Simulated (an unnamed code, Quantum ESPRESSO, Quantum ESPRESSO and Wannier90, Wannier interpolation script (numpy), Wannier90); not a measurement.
## Spin Hall response of MoP

Wanted: a Wannier model of MoP with spin–orbit coupling and its spin Hall conductivity.

Program: Quantum ESPRESSO and Wannier90. Level of theory: PBEsol, plane waves, spinors with spin–orbit coupling; Wannier interpolation. Results are calculated unless marked as measured.

### 1. The structure

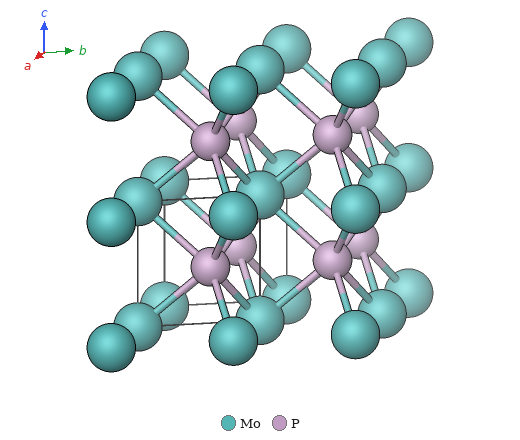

The cell as given, slightly off an axis (molybdenum teal, phosphorus pink). 2×2×2 cells are drawn. Bonds to atoms that aren't drawn are left out. Some periodic images of atoms are drawn too.

The cell is taken from the Crystallography Open Database. 

### 2. The state with spin–orbit coupling

A spin Hall current needs spin–orbit coupling here, so the states are spinors from the start. The run fixes the density and the energy scale for the windows of the Wannier step.

Contents of scf.in:

```
&control
  calculation = 'scf', prefix = 'w', outdir = './tmp', pseudo_dir = './pseudo'
/
&system
  ibrav = 0, nat = 2, ntyp = 2
  ecutwfc = 68
  occupations = 'smearing', smearing = 'gauss', degauss = 0.009996
  nbnd = 37
  noncolin = .true., lspinorb = .true.
/
&electrons
  conv_thr = 1e-09, mixing_beta = 0.4, mixing_mode = 'plain', electron_maxstep = 100
/
CELL_PARAMETERS angstrom
 3.22300000 0.00000000 0.00000000
 -1.61150000 2.79119988 0.00000000
 0.00000000 0.00000000 3.19100000
ATOMIC_SPECIES
 Mo 1.0 Mo.upf
 P 1.0 P.upf
ATOMIC_POSITIONS crystal
 Mo 0.00000000 0.00000000 0.00000000
 P 0.33333333 0.66666667 0.50000000
K_POINTS automatic
 6 6 5 0 0 0
```

The run is started by

```
$ OMP_NUM_THREADS=1 mpirun -n 2 pw.x -nk 2 -in scf.in > scf.out
```

What it wrote:

```text
[excerpt: banner, timings and solver notes left out]
Program PWSCF v.7.5 starts
     bravais-lattice index     =            0
     lattice parameter (alat)  =       6.0906  a.u.
     unit-cell volume          =     193.7201 (a.u.)^3
     number of atoms/cell      =            2
     number of atomic types    =            2
     number of electrons       =        19.00
     number of Kohn-Sham states=           37
     kinetic-energy cutoff     =      68.0000  Ry
     charge density cutoff     =     272.0000  Ry
     scf convergence threshold =      1.0E-09
     mixing beta               =       0.4000
     number of iterations used =            8  plain     mixing
     Exchange-correlation= PBESOL
                           (   1   4  10   8   0   0   0)
     Non magnetic calculation with spin-orbit
     celldm(1)=   6.090587  celldm(2)=   0.000000  celldm(3)=   0.000000
     celldm(4)=   0.000000  celldm(5)=   0.000000  celldm(6)=   0.000000
     crystal axes: (cart. coord. in units of alat)
               a(1) = (   1.000000   0.000000   0.000000 )
               a(2) = (  -0.500000   0.866025   0.000000 )
               a(3) = (   0.000000   0.000000   0.990071 )
     reciprocal axes: (cart. coord. in units 2 pi/alat)
               b(1) = (  1.000000  0.577350 -0.000000 )
               b(2) = (  0.000000  1.154701  0.000000 )
               b(3) = (  0.000000 -0.000000  1.010028 )
     PseudoPot. # 1 for Mo read from file:
     ./pseudo/Mo.upf
     Pseudo is Norm-conserving + core correction, Zval = 14.0
     Generated using ONCVPSP code by D. R. Hamann
     PseudoPot. # 2 for P  read from file:
     ./pseudo/P.upf
     Pseudo is Norm-conserving + core correction, Zval =  5.0
     Generated using ONCVPSP code by D. R. Hamann
     atomic species   valence    mass     pseudopotential
     Mo               14.00     1.00000     Mo( 1.00)
     P                 5.00     1.00000     P ( 1.00)
     12 Sym. Ops. (no inversion) found
   Cartesian axes
     site n.     atom                  positions (alat units)
         1        Mo     tau(   1) = (   0.0000000   0.0000000   0.0000000  )
         2        P      tau(   2) = (  -0.0000000   0.5773503   0.4950357  )
     number of k points=    21  Gaussian smearing, width (Ry)=  0.0100
                       cart. coord. in units 2pi/alat
        k(    1) = (   0.0000000   0.0000000   0.0000000), wk =   0.0055556
        k(    2) = (   0.0000000   0.0000000   0.2020056), wk =   0.0111111
[... cut ...]
     6.2669   6.2832  10.9944  11.0263  11.6717  11.7171  13.4490  13.4924
    15.5854  15.6429  18.9320  18.9862  19.0818  19.1765  20.4869  20.5726
    22.2882  22.3651  23.2872  23.3456  24.9334  25.0562  26.1232  26.1730
    30.1806  30.2023  32.1192  32.1697  34.4599
          k = 0.3333 0.5774 0.0000 (  1842 PWs)   bands (ev):
   -43.7642 -43.7642 -19.6987 -19.6779 -17.2654 -17.2218 -17.1874 -17.1732
     6.4107   6.5112  10.7021  10.7199  11.9671  12.0683  13.5230  13.5645
    15.7251  15.8000  17.1443  17.2961  17.9463  17.9586  18.0084  18.1596
    24.1088  24.1869  26.0697  26.1129  28.0737  28.1209  28.4641  28.4937
    29.7261  29.7427  30.5811  30.6653  32.3834
          k = 0.3333 0.5774 0.2020 (  1833 PWs)   bands (ev):
   -43.7575 -43.7575 -19.7156 -19.6970 -17.2485 -17.2480 -17.2348 -17.2079
     6.4433   6.5160  11.3258  11.3847  11.6089  11.6312  12.6204  12.6607
    15.6135  15.6223  18.2318  18.2380  18.7736  18.8025  19.1796  19.2882
    22.8676  22.9355  25.3558  25.3560  26.8092  26.9635  27.7944  27.8089
    28.7566  28.8298  29.6513  29.6654  35.2308
          k = 0.3333 0.5774 0.4040 (  1848 PWs)   bands (ev):
   -43.7467 -43.7467 -19.7465 -19.7313 -17.3415 -17.3290 -17.2200 -17.1857
     6.4834   6.5026  10.5121  10.5229  11.6679  11.7497  13.5765  13.5966
    15.8620  15.9044  18.7385  18.7456  20.4370  20.4598  21.2150  21.2784
    21.6720  21.7141  22.1023  22.1062  23.7907  23.9179  28.2112  28.2370
    28.5835  28.6029  31.1561  31.1610  36.4765
     the Fermi energy is    17.3139 ev
!    total energy              =    -154.49553019 Ry
     estimated scf accuracy    <          1.6E-10 Ry
     smearing contrib. (-TS)   =      -0.00077430 Ry
     internal energy E=F+TS    =    -154.49475590 Ry
     The total energy is F=E-TS. E is the sum of the following terms:
     one-electron contribution =     -28.10444369 Ry
     hartree contribution      =      24.82028926 Ry
     xc contribution           =     -24.79294995 Ry
     ewald contribution        =    -126.41765152 Ry
     convergence has been achieved in   9 iterations
     XML data file, charge density, pseudopotentials, collected wavefunctions
     Called by init_run:
     Called by electrons:
     Called by c_bands:
     Called by *egterg:
     Called by h_psi:
                                        0.00s GPU  (     392 calls)
     General routines
     Parallel routines
=------------------------------------------------------------------------------=
   JOB DONE.
=------------------------------------------------------------------------------=
=------------------------------------------------------------------------------=
   JOB DONE.
=------------------------------------------------------------------------------=
```

Elapsed: 25 s, on 2 MPI ranks of Arm Neoverse N1, shared host; 50 s of CPU time.

Read from the output:

```yaml
fermi_energy: 17.31 eV
```

The run, held to time reversal, converged; its Fermi energy lies at 17.31 eV on this program's zero.

### 3. Reference path

A path that lies mostly off the mesh serves as the test of the interpolation.

Contents of bands.in:

```
&control
  calculation = 'bands', prefix = 'w', outdir = './tmp', pseudo_dir = './pseudo', verbosity = 'low'
/
&system
  ibrav = 0, nat = 2, ntyp = 2
  ecutwfc = 68
  occupations = 'smearing', smearing = 'gauss', degauss = 0.009996
  nbnd = 37
  noncolin = .true., lspinorb = .true.
/
&electrons
  conv_thr = 1e-09, mixing_beta = 0.4, mixing_mode = 'plain', electron_maxstep = 100, diago_full_acc = .true.
/
CELL_PARAMETERS angstrom
 3.22300000 0.00000000 0.00000000
 -1.61150000 2.79119988 0.00000000
 0.00000000 0.00000000 3.19100000
ATOMIC_SPECIES
 Mo 1.0 Mo.upf
 P 1.0 P.upf
ATOMIC_POSITIONS crystal
 Mo 0.00000000 0.00000000 0.00000000
 P 0.33333333 0.66666667 0.50000000
K_POINTS crystal_b
6
 0.00000000 0.00000000 0.00000000 10
 0.50000000 0.00000000 0.00000000 10
 0.33333333 0.33333333 0.00000000 10
 0.00000000 0.00000000 0.00000000 10
 0.00000000 0.00000000 0.50000000 10
 0.50000000 0.00000000 0.50000000 10
```

The run is started by

```
$ OMP_NUM_THREADS=1 mpirun -n 2 pw.x -nk 2 -in bands.in > bands.out
```

What it wrote:

```text
[excerpt: banner, timings and solver notes left out]
[banner, memory and clock lines left out]
     bravais-lattice index     =            0
     lattice parameter (alat)  =       6.0906  a.u.
     unit-cell volume          =     193.7201 (a.u.)^3
     number of atoms/cell      =            2
     number of atomic types    =            2
     number of electrons       =        19.00
     number of Kohn-Sham states=           37
     kinetic-energy cutoff     =      68.0000  Ry
     charge density cutoff     =     272.0000  Ry
     Exchange-correlation= PBESOL
[...]
31.9969  31.9969  33.2160  33.2160  33.3997
          k = 0.5000 0.2887 0.5050 (  1852 PWs)   bands (ev):
   -43.7489 -43.7489 -19.7376 -19.7376 -17.3785 -17.3785 -17.1355 -17.1355
     6.2190   6.2190  11.1403  11.1403  12.0010  12.0010  12.8630  12.8630
    16.2185  16.2185  18.7231  18.7231  19.1145  19.1145  20.8499  20.8499
    22.3242  22.3242  23.4679  23.4679  23.9992  23.9992  25.5779  25.5779
    32.0907  32.0907  33.3602  33.3602  34.0028
     XML data file, pseudopotentials, collected wavefunctions
                                        0.00s GPU  (    1448 calls)
                                        0.00s GPU  (    1448 calls)
```

The job ended after 63 s (2 MPI ranks).

### 4. Non-self-consistent run

This interface needs every point of a uniform mesh, without symmetry, and many empty states for the outer window.

Contents of nscf.in:

```
&control
  calculation = 'nscf', prefix = 'w', outdir = './tmp', pseudo_dir = './pseudo', verbosity = 'low'
/
&system
  ibrav = 0, nat = 2, ntyp = 2
  ecutwfc = 68
  occupations = 'smearing', smearing = 'gauss', degauss = 0.009996
  nbnd = 62
  noncolin = .true., lspinorb = .true.
  nosym = .true., noinv = .true.
/
&electrons
  conv_thr = 1e-09, mixing_beta = 0.4, mixing_mode = 'plain', electron_maxstep = 100, diago_full_acc = .true.
/
CELL_PARAMETERS angstrom
 3.22300000 0.00000000 0.00000000
 -1.61150000 2.79119988 0.00000000
 0.00000000 0.00000000 3.19100000
ATOMIC_SPECIES
 Mo 1.0 Mo.upf
 P 1.0 P.upf
ATOMIC_POSITIONS crystal
 Mo 0.00000000 0.00000000 0.00000000
 P 0.33333333 0.66666667 0.50000000
K_POINTS crystal
100
 0.0000000000 0.0000000000 0.0000000000 0.01000000
 0.0000000000 0.0000000000 0.2500000000 0.01000000
 0.0000000000 0.0000000000 0.5000000000 0.01000000
 ... (the rest of the uniform mesh)
```

The run is started by

```
$ OMP_NUM_THREADS=1 mpirun -n 2 pw.x -nk 2 -in nscf.in > nscf.out
```

What it wrote:

```text
[excerpt: banner, timings and solver notes left out]
[banner, memory and clock lines left out]
     bravais-lattice index     =            0
     lattice parameter (alat)  =       6.0906  a.u.
     unit-cell volume          =     193.7201 (a.u.)^3
     number of atoms/cell      =            2
     number of atomic types    =            2
     number of electrons       =        19.00
     number of Kohn-Sham states=           62
     kinetic-energy cutoff     =      68.0000  Ry
     charge density cutoff     =     272.0000  Ry
[...]
Dense  grid:    14659 G-vectors     FFT dimensions: (  32,  32,  32)
     The potential is recalculated from file :
     ./tmp/w.save/charge-density
     Starting wfcs are   28 randomized atomic wfcs +   34 random wfcs
     Band Structure Calculation
     End of band structure calculation
     Number of k-points >= 100: set verbosity='high' to print the bands.
     the Fermi energy is    17.3574 ev
     (compare with:    17.3139 eV, computed in scf)
     XML data file, pseudopotentials, collected wavefunctions
                                        0.00s GPU  (    2258 calls)
                                        0.00s GPU  (    2258 calls)
```

The job ended after 3.5 min (2 MPI ranks).

### 5. The interface to Wannier90

Overlaps between neighbouring points give spreads and the position operator; the spin matrices serve the spin current.

Contents of pw2wan.in:

```
&inputpp
  outdir = './tmp', prefix = 'w', seedname = 'w'
  write_mmn = .true., write_amn = .true., write_spn = .true., spn_formatted = .true.
/
```

The run is started by

```
$ OMP_NUM_THREADS=1 mpirun -n 2 pw2wannier90.x -in pw2wan.in > pw2wannier90.out
```

What it wrote:

```text
[excerpt: banner, timings and solver notes left out]
[banner, memory and clock lines left out]
     Reading nscf_save data
     ./tmp/w.save/
     IMPORTANT: XC functional enforced from input :
     Exchange-correlation= PBESOL
                           (   1   4  10   8   0   0   0)
     Any further DFT definition will be discarded
     Please, verify this is what you really want
     Reading collected, re-writing distributed wavefunctions
      Spin CASE ( non-collinear )
  Wannier mode is: standalone
  -----------------
  *** Reading nnkp
  -----------------
[...]
0.000000    0.000000    0.000000  1  1  1    1.000000
[... cut ...]
  *** Compute  A projections
  Number of local k points =      100
  AMN calculated
  ---------------
  *** Compute  M
  ---------------
  Number of local k points =      100
  MMN calculated
  ------------------
  *** Compute  Spin
  ------------------
  Number of local k points =      100
  SPIN calculated
  *** Orbital terms are not computed
  *** SHC terms are not computed
  ----------------
  *** Write bands
  ----------------
  *** Plot info is not printed
  *** Parity info is not printed
  ------------
  *** Stop pp
  ------------
     Internal routines:
     Internal routines:
```

Wall time 55 s (2 MPI ranks); 1.8 min of CPU time.

### 6. Wannier90

The subspace is chosen for smoothness across the zone with the frozen states kept; with no localisation steps the functions are the projections of the trial orbitals on that subspace.

Contents of w.win:

```
num_wann = 26
num_bands = 54
exclude_bands = 1-8
dis_win_max = 49.8
dis_froz_max = 20.31
dis_num_iter = 100
dis_conv_tol = 1e-7
dis_mix_ratio = 0.8
num_iter = 0
conv_tol = 1e-6
conv_window = 4
num_print_cycles = 50
guiding_centres = true
spinors = true
spn_formatted = true
write_u_matrices = true
begin projections
f=0.000000,0.000000,0.000000:s;p;d
f=0.333333,0.666667,0.500000:s;p
end projections
begin unit_cell_cart
ang
 3.22300000 0.00000000 0.00000000
 -1.61150000 2.79119988 0.00000000
 0.00000000 0.00000000 3.19100000
end unit_cell_cart
begin atoms_frac
Mo 0.00000000 0.00000000 0.00000000
P 0.33333333 0.66666667 0.50000000
end atoms_frac
mp_grid = 5 5 4
begin kpoints
 0.0000000000 0.0000000000 0.0000000000
 0.0000000000 0.0000000000 0.2500000000
 0.0000000000 0.0000000000 0.5000000000
 ... (the rest of the uniform mesh)
end kpoints
```

The run is started by

```
$ OMP_NUM_THREADS=1 mpirun -n 2 wannier90.x w > wannier90.out
```

What it wrote:

```text
[excerpt: banners, tables of k-points and intermediate centres left out]
                                    SYSTEM
                                    ------
                              Lattice Vectors (Ang)
                    a_1     3.223000   0.000000   0.000000
                    a_2    -1.611500   2.791200   0.000000
                    a_3     0.000000   0.000000   3.191000
                   Unit Cell Volume:      28.70635  (Ang^3)
                        Reciprocal-Space Vectors (Ang^-1)
                    b_1     1.949483   1.125535  -0.000000
                    b_2     0.000000   2.251070   0.000000
                    b_3     0.000000  -0.000000   1.969033
 *----------------------------------------------------------------------------*
 |   Site       Fractional Coordinate          Cartesian Coordinate (Ang)     |
 +----------------------------------------------------------------------------+
 | mo   1   0.00000   0.00000   0.00000   |    0.00000   0.00000   0.00000    |
 | p    1   0.33333   0.66667   0.50000   |   -0.00000   1.86080   1.59550    |
 *----------------------------------------------------------------------------*
                                ------------
                                K-POINT GRID
[... cut ...]
  WF centre and spread    8  (  0.000001, -0.071657, -0.000000 )     2.64560251
  WF centre and spread    9  ( -0.000000,  0.000000, -0.000000 )     1.18019164
  WF centre and spread   10  ( -0.000000,  0.000000, -0.000000 )     1.18019164
  WF centre and spread   11  ( -0.000001,  0.008104,  0.000000 )     1.25298797
  WF centre and spread   12  ( -0.000001,  0.008104, -0.000000 )     1.25298797
  WF centre and spread   13  ( -0.000000, -0.008246,  0.000000 )     1.25299929
  WF centre and spread   14  ( -0.000000, -0.008246,  0.000000 )     1.25299929
  WF centre and spread   15  (  0.000000,  0.009753, -0.000000 )     1.21375710
  WF centre and spread   16  (  0.000000,  0.009753, -0.000000 )     1.21375710
  WF centre and spread   17  ( -0.000001, -0.009867, -0.000000 )     1.21375944
  WF centre and spread   18  ( -0.000001, -0.009867, -0.000000 )     1.21375944
  WF centre and spread   19  ( -0.000015,  1.860808,  1.595500 )     1.00493451
  WF centre and spread   20  ( -0.000015,  1.860808,  1.595500 )     1.00493451
  WF centre and spread   21  ( -0.000008,  1.860805,  1.595500 )     1.09689597
  WF centre and spread   22  ( -0.000008,  1.860805,  1.595500 )     1.09689598
  WF centre and spread   23  (  0.000007,  1.666130,  1.595500 )     1.16672104
  WF centre and spread   24  (  0.000007,  1.666130,  1.595500 )     1.16672104
  WF centre and spread   25  ( -0.000005,  2.059663,  1.595500 )     1.16676878
  WF centre and spread   26  ( -0.000005,  2.059663,  1.595500 )     1.16676878
  Sum of centres and spreads ( -0.000038, 14.884489, 12.764000 )    42.35423449
         Spreads (Ang^2)       Omega I      =    23.889709622
        ================       Omega D      =     0.056462736
                               Omega OD     =    18.408062092
    Final Spread (Ang^2)       Omega Total  =    42.354234451
 Writing checkpoint file w.chk... done
 *---------------------------------------------------------------------------*
 |                               PLOTTING                                    |
 *---------------------------------------------------------------------------*
 *===========================================================================*
 *===========================================================================*
 All done: wannier90 exiting
```

Wannier90's subspace iteration was stopped at its cap, which is common practice; the check of the interpolation is the first test of the model.

Read from the output:

* gauge-invariant spread: 23.89 Å²
* diagonal spread: 0.05646 Å²
* off-diagonal spread: 18.41 Å²
* total spread: 42.35 Å²

[end of part 1 of 3]

[Logs and program files are shortened in this print: banners, set-up blocks, solver, clock and traceback lines can be left out without a mark of their own.]

[Logs are printed without paths, hosts, clocks, repeated set-up lines and the standing remarks that a program may print on its own settings, such as how far it seeks lower states.]

[Hosts, paths, dates, database ids (printed as entryN), source tags and the programs' standing remarks are cut or masked in the printed files.]

[Where a cell is said to come from a database of computed structures, the database is the Materials Project.]

[Lattice constants of own cells that a recipe calls measured were typed without a cited source.]
